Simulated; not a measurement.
# Preparing SiO2 (P3_121) as a host crystal, part 2 of 3

Aim: the runs on the perfect crystal SiO2 (P3_121) that a defect calculation needs first.

Plane-wave PAW DFT, LDA; relaxation of the host's cell and atoms (the session's first sound run).

So far: Set-up; Host cell relaxation.

### 3. Defect free supercell relaxed in its symmetry

This step: plane-wave PAW DFT, LDA; relaxation of the defect-free supercell in its symmetry.

System of this step: SiO2 (P3_121). It takes space group P3_121 (No. 152, trigonal). Conventional cell: a = 4.868 Å, b = 4.868 Å, c = 5.367 Å, α = 90.00°, β = 90.00°, γ = 120.00°. Nearest to Si lie 4 O at 1.61 Å. Si has 4 O at 1.61 Å nearest. Nearest to O lie 2 Si at 1.61 Å. O has 2 Si at 1.61 Å nearest. Nearest to O lie 2 Si at 1.61 Å. Farther neighbours and most contacts between anions are not listed.

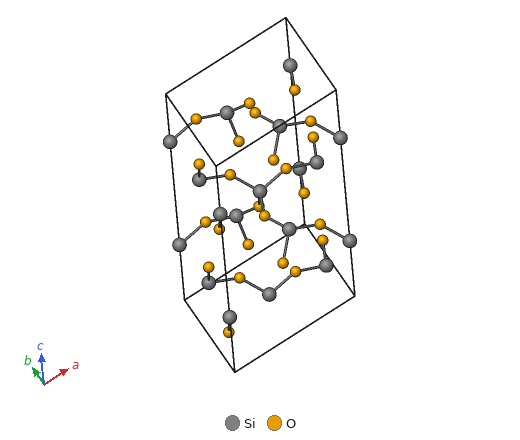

The cell of this step (silicon grey, oxygen orange). Some periodic images of atoms are drawn too.

File pristine.symmetric/input.yaml:

```yaml
crystal:
  lattice:
    - [-2.4341887804, 4.2161386429, 5.3668988617]
    - [4.8683775608, 0.0, 5.3668988617]
    - [4.8683775608, 8.4322772858, 0.0]
  atoms:
    - { symbol: Si, position: [0.0, 0.0, 0.2675055] }
    - { symbol: Si, position: [0.5, 0.5, 0.0175055] }
    - { symbol: Si, position: [0.0658278334, 0.6008388333, 0.1995805834] }
    - { symbol: Si, position: [0.5658278334, 0.1008388333, 0.4495805834] }
    - { symbol: Si, position: [0.4341721666, 0.8991611667, 0.2829139167] }
    - { symbol: Si, position: [0.9341721666, 0.3991611667, 0.0329139167] }
    - { symbol: O, position: [0.4573180403, 0.3217927839, 0.4769644292] }
    - { symbol: O, position: [0.9573180403, 0.8217927839, 0.2269644292] }
    - { symbol: O, position: [0.1940829, 0.9183612575, 0.3351959218] }
    - { symbol: O, position: [0.6940829, 0.4183612575, 0.0851959218] }
    - { symbol: O, position: [0.017265296, 0.4285121948, 0.3535065308] }
    - { symbol: O, position: [0.517265296, 0.9285121948, 0.1035065308] }
    - { symbol: O, position: [0.0426819597, 0.1782072161, 0.1165198414] }
    - { symbol: O, position: [0.5426819597, 0.6782072161, 0.3665198414] }
    - { symbol: O, position: [0.482734704, 0.0714878052, 0.3263952762] }
    - { symbol: O, position: [0.982734704, 0.5714878052, 0.0763952762] }
    - { symbol: O, position: [0.3059171, 0.5816387425, 0.1414180006] }
    - { symbol: O, position: [0.8059171, 0.0816387425, 0.3914180006] }
    - { symbol: Si, position: [0.0, 0.0, 0.7675054999] }
    - { symbol: Si, position: [0.5, 0.5, 0.5175054999] }
    - { symbol: Si, position: [0.0658278334, 0.6008388333, 0.6995805833] }
    - { symbol: Si, position: [0.5658278334, 0.1008388333, 0.9495805834] }
    - { symbol: Si, position: [0.4341721666, 0.8991611667, 0.7829139167] }
    - { symbol: Si, position: [0.9341721666, 0.3991611667, 0.5329139167] }
    - { symbol: O, position: [0.4573180403, 0.3217927839, 0.9769644292] }
    - { symbol: O, position: [0.9573180403, 0.8217927839, 0.7269644292] }
    - { symbol: O, position: [0.1940829, 0.9183612575, 0.8351959218] }
    - { symbol: O, position: [0.6940829, 0.4183612575, 0.5851959218] }
    - { symbol: O, position: [0.017265296, 0.4285121948, 0.8535065308] }
    - { symbol: O, position: [0.517265296, 0.9285121948, 0.6035065308] }
    - { symbol: O, position: [0.0426819597, 0.1782072161, 0.6165198414] }
    - { symbol: O, position: [0.5426819597, 0.6782072161, 0.8665198414] }
    - { symbol: O, position: [0.482734704, 0.0714878052, 0.8263952762] }
    - { symbol: O, position: [0.982734704, 0.5714878052, 0.5763952762] }
    - { symbol: O, position: [0.3059171, 0.5816387425, 0.6414180006] }
    - { symbol: O, position: [0.8059171, 0.0816387425, 0.8914180006] }
basis:
  ecutwfc: 420
  xc_grid: 2
hamiltonian:
  xc: lda
kpoints:
  mp_grid: { grid: [1, 1, 1] }
scf:
  occupations: { method: fermi_dirac, width: 0.01 }
  max_iter: 100
  lower_state_search: "off"
output:
  forces: true
relax:
  f_tol: 0.015
  max_steps: 60
  escape_saddle: false
checkpoint:
  write: "../pristine.symmetric.run"
  compress: false
  write_wavefunctions: false
  write_every: 100000
```

Run with:

```sh
$ dft run input.yaml --threads 4 --pin off --max-ram 9420MiB --backend cpu --events-out ev --progress --plain --runs-dir out
```

Numbers of over 12 decimals in the logs are rounded to 6 here.

The log of the run:

```text
[...]
Crystal: 36 atoms, lattice volume = 440.639 Å³
Basis set: ecut = 420 eV, 8653 PW (Γ), exchange–correlation on 100×100×144 points (8 copies of the dense FFT grid, shifted against one another)
Bands: 132, of which v1, the nominal top of the filled ones, is band 96 counted from 1 (95 counted from 0)
Symmetry: 4 space group operations
[...]
k-points: 1
[...]
SCF iter   1: F=—  HF=-20672.711188 eV  |F-HF|=—  |Δ(HF+E_count)|=         —  Δρ=1.36e-2  dr2=7.24e-1  ethr=1.77e-3  ⟨swp⟩=6.0  Hψ=589  notcnv=0  defer=12
[...]
SCF iter   6: F=-20672.498460 eV  HF=-20672.498461 eV  |F-HF|=4.81e-7  |Δ(HF+E_count)|=   9.24e-6  Δρ=2.25e-5  dr2=1.71e-6  ethr=2.93e-9  ⟨swp⟩=3.0  Hψ=517  notcnv=0
SCF 1 converged in 6 iterations: F = -20672.498460 eV  dr2 = 1.71e-6
[...]
relax step   1: F+E_penalty+E_count = -20672.49846031 eV  Δ(F+E_penalty+E_count) = +0.000e0 eV  max|allowed force component| = 6.240e-2 eV/Å  Δτ_max = 0.0000 Å  (6 SCF iters, dr2 threshold 5.63e-6 eV, accepted)
[...]
relax step   2: F+E_penalty+E_count = -20672.49969123 eV  Δ(F+E_penalty+E_count) = -1.231e-3 eV  max|allowed force component| = 4.936e-2 eV/Å  Δτ_max = 0.0018 Å  (4 SCF iters, dr2 threshold 2.43e-7 eV, accepted)
relax step   3: F+E_penalty+E_count = -20672.50220736 eV  Δ(F+E_penalty+E_count) = -2.516e-3 eV  max|allowed force component| = 2.089e-2 eV/Å  Δτ_max = 0.0086 Å  (6 SCF iters, accepted)
relax step   4: F+E_penalty+E_count = -20672.50248095 eV  Δ(F+E_penalty+E_count) = -2.736e-4 eV  max|allowed force component| = 1.786e-2 eV/Å  Δτ_max = 0.0024 Å  (5 SCF iters, accepted)
SCF iter   1: F=—  HF=-20672.502920 eV  |F-HF|=—  |Δ(HF+E_count)|=         —  Δρ=3.27e-4  dr2=3.37e-4  ethr=2.03e-6  ⟨swp⟩=3.0  Hψ=262  notcnv=0  defer=32
[...]
SCF iter   5: F=-20672.502733 eV  HF=-20672.502733 eV  |F-HF|=1.52e-8  |Δ(HF+E_count)|=   3.96e-8  Δρ=3.23e-6  dr2=5.13e-8  ethr=5.21e-11  ⟨swp⟩=4.0  Hψ=400  notcnv=0
SCF 5 converged in 5 iterations: F = -20672.502733 eV  dr2 = 5.13e-8
relax step   5: F+E_penalty+E_count = -20672.50273264 eV  Δ(F+E_penalty+E_count) = -2.517e-4 eV  max|allowed force component| = 1.356e-2 eV/Å  Δτ_max = 0.0031 Å  (5 SCF iters, accepted)
SCF converged after 5 iterations
Free energy (F): -20672.502733 eV
[...]
Internal energy: -20672.502733 eV  (E = F + TS)
E sigma→0 (E₀):  -20672.502733 eV
Fermi energy:    5.293215 eV
[...]
--- Forces (eV/Å), atoms counted from 1 ---
  atom   1  Si     0.00429064    -0.00762230     0.00151246
  atom   2  Si     0.00429064    -0.00762230     0.00151246
  atom   3  Si    -0.01355615     0.00786512    -0.00845099
  atom   4  Si    -0.01355615     0.00786512    -0.00845099
  atom   5  Si     0.00836064     0.00652485    -0.00166921
  atom   6  Si     0.00836064     0.00652485    -0.00166921
  atom   7  O      0.01296985    -0.00164589     0.00159725
  atom   8  O      0.01296985    -0.00164589     0.00159725
  atom   9  O     -0.00054091     0.00963129     0.00797851
  atom  10  O     -0.00054091     0.00963129     0.00797851
  atom  11  O     -0.00635958    -0.00663019     0.00943513
  atom  12  O     -0.00635958    -0.00663019     0.00943513
  atom  13  O     -0.00123891    -0.00101115    -0.00116440
  atom  14  O     -0.00123891    -0.00101115    -0.00116440
  atom  15  O     -0.00428837     0.00001253    -0.00858601
  atom  16  O     -0.00428837     0.00001253    -0.00858601
  atom  17  O      0.00035917    -0.00712387    -0.00065819
  atom  18  O      0.00035917    -0.00712387    -0.00065819
  atom  19  Si     0.00429064    -0.00762230     0.00151246
  atom  20  Si     0.00429064    -0.00762230     0.00151246
  atom  21  Si    -0.01355615     0.00786512    -0.00845099
  atom  22  Si    -0.01355615     0.00786512    -0.00845099
  atom  23  Si     0.00836064     0.00652485    -0.00166921
  atom  24  Si     0.00836064     0.00652485    -0.00166921
  atom  25  O      0.01296985    -0.00164589     0.00159725
  atom  26  O      0.01296985    -0.00164589     0.00159725
  atom  27  O     -0.00054091     0.00963129     0.00797851
  atom  28  O     -0.00054091     0.00963129     0.00797851
  atom  29  O     -0.00635958    -0.00663019     0.00943513
  atom  30  O     -0.00635958    -0.00663019     0.00943513
  atom  31  O     -0.00123891    -0.00101115    -0.00116440
  atom  32  O     -0.00123891    -0.00101115    -0.00116440
  atom  33  O     -0.00428837     0.00001253    -0.00858601
  atom  34  O     -0.00428837     0.00001253    -0.00858601
  atom  35  O      0.00035917    -0.00712387    -0.00065819
  atom  36  O      0.00035917    -0.00712387    -0.00065819
  max |Σ_I F_I| component: 2.18e-5 eV/Å
--- Relaxed structure (5 steps of the walk, 5 accepted, 0 SCFs on fresh bases) ---
  F+E_penalty+E_count = -20672.50273264 eV   max|allowed force component| = 1.356e-2 eV/Å
  atoms:
    - { symbol: Si, position: [-0.000427, 9.295658026783996e-5, 0.267421] }
    - { symbol: Si, position: [0.499573, 0.500093, 0.017421] }
    - { symbol: Si, position: [0.066068, 0.600922, 0.199686] }
    - { symbol: Si, position: [0.566068, 0.100922, 0.449686] }
    - { symbol: Si, position: [0.434191, 0.899341, 0.282833] }
    - { symbol: Si, position: [0.934191, 0.399341, 0.032833] }
    - { symbol: O, position: [0.456887, 0.320943, 0.478254] }
    - { symbol: O, position: [0.956887, 0.820943, 0.228254] }
    - { symbol: O, position: [0.194423, 0.918076, 0.333915] }
    - { symbol: O, position: [0.694423, 0.418076, 0.083915] }
    - { symbol: O, position: [0.018741, 0.428393, 0.353681] }
    - { symbol: O, position: [0.518741, 0.928393, 0.103681] }
    - { symbol: O, position: [0.041661, 0.177772, 0.116102] }
    - { symbol: O, position: [0.541661, 0.677772, 0.366102] }
    - { symbol: O, position: [0.482404, 0.071532, 0.326824] }
    - { symbol: O, position: [0.982404, 0.571532, 0.076824] }
    - { symbol: O, position: [0.306052, 0.582929, 0.141283] }
    - { symbol: O, position: [0.806052, 0.082929, 0.391283] }
    - { symbol: Si, position: [-0.000427, 9.29565802678122e-5, 0.767421] }
    - { symbol: Si, position: [0.499573, 0.500093, 0.517421] }
    - { symbol: Si, position: [0.066068, 0.600922, 0.699686] }
    - { symbol: Si, position: [0.566068, 0.100922, 0.949686] }
    - { symbol: Si, position: [0.434191, 0.899341, 0.782833] }
    - { symbol: Si, position: [0.934191, 0.399341, 0.532833] }
    - { symbol: O, position: [0.456887, 0.320943, 0.978254] }
    - { symbol: O, position: [0.956887, 0.820943, 0.728254] }
    - { symbol: O, position: [0.194423, 0.918076, 0.833915] }
    - { symbol: O, position: [0.694423, 0.418076, 0.583915] }
    - { symbol: O, position: [0.018741, 0.428393, 0.853681] }
    - { symbol: O, position: [0.518741, 0.928393, 0.603681] }
    - { symbol: O, position: [0.041661, 0.177772, 0.616102] }
    - { symbol: O, position: [0.541661, 0.677772, 0.866102] }
    - { symbol: O, position: [0.482404, 0.071532, 0.826824] }
    - { symbol: O, position: [0.982404, 0.571532, 0.576824] }
    - { symbol: O, position: [0.306052, 0.582929, 0.641283] }
    - { symbol: O, position: [0.806052, 0.082929, 0.891283] }
```

Wall time 4.7 s (4 threads of Arm Neoverse V1, shared host); peak memory 0.46 GiB; 17 s of CPU time.

Step by step:

```
step  energy less that of the first step (eV)  largest force component (eV/Å)
   1                                   0.0000                          0.0624
   2                                  -0.0012                          0.0494
   3                                  -0.0037                          0.0209
   4                                  -0.0040                          0.0179
   5                                  -0.0043                          0.0136
```

The run keeps the 4 symmetry operations that it works with, so distortions that break them were not tested.

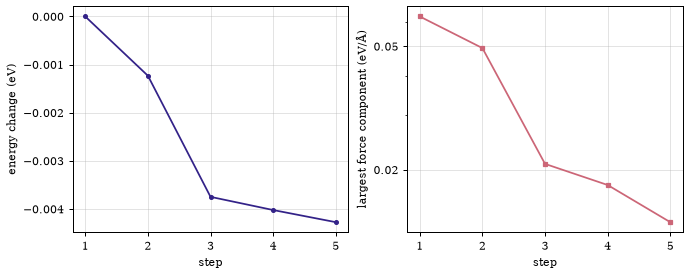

Energy and largest force along the relaxation.

The atoms that moved most (Å):

```
atom      dx      dy      dz  length
  O9  -0.008  -0.009   0.000   0.013
 O27  -0.008  -0.009   0.000   0.013
 O10  -0.008  -0.009   0.000   0.013
 O28  -0.008  -0.009   0.000   0.013
 O25   0.003   0.009  -0.007   0.012
  O7   0.003   0.009  -0.007   0.012
 O26   0.003   0.009  -0.007   0.012
  O8   0.003   0.009  -0.007   0.012
```

The relaxed structure:

```xyz
36
Lattice="-2.4342 4.2161 5.3669 4.8684 0.0000 5.3669 4.8684 8.4323 0.0000" Properties=species:S:1:pos:R:3 pbc="T T T"
Si    1.3034    2.2532   -0.0018
Si    1.3034    2.2532    5.3651
Si    3.7368    1.9624    3.5797
Si    1.3027    6.1785    3.5797
Si    4.6984    4.2155    7.1569
Si   -0.1700    4.2155    7.1569
O     2.7786    5.9591    4.1745
O     2.7786    5.9591    9.5414
O     5.6219    3.6354    5.9707
O     0.7535    3.6354    5.9707
O     3.7618    3.0613    2.3997
O     3.7618    3.0613    7.7666
O     1.3293    1.1547    1.1777
O     3.7635    5.3708    6.5446
O     0.7651    4.7898    2.9729
O     0.7651    4.7898    8.3398
O     2.7808    2.4817    4.7711
O     0.3466    6.6978    4.7711
Si    3.7376    6.4693   -0.0018
Si    3.7376    6.4693    5.3651
Si    6.1710    6.1785    3.5797
Si    3.7368   10.3946    3.5797
Si    7.1326    8.4317    7.1569
Si    2.2642    8.4317    7.1569
O     5.2128   10.1752    4.1745
O     5.2128   10.1752    9.5414
O     8.0561    7.8515    5.9707
O     3.1877    7.8515    5.9707
O     6.1960    7.2775    2.3997
O     6.1960    7.2775    7.7666
O     3.7635    5.3708    1.1777
O     6.1977    9.5869    6.5446
O     3.1993    9.0059    2.9729
O     3.1993    9.0059    8.3398
O     5.2149    6.6978    4.7711
O     2.7808   10.9140    4.7711
```

First to last step the energy falls by 0.004 eV; the largest move, 0.013 Å, is that of O9 and 3 other atoms alike.

(Continued in part 3 of 3.)

[Logs are printed without paths, hosts, clocks, repeated set-up lines and the standing remarks that a program may print on its own settings, such as how far it seeks lower states.]

[Hosts, paths, dates, database ids (printed as entryN), source tags and the programs' standing remarks are cut or masked in the printed files.]

[Runs of the host that timed out are not shown.]

[For some hosts the program warned that the k-mesh of the response run may be too coarse for force constants and the static dielectric constant; such warnings are not always shown.]
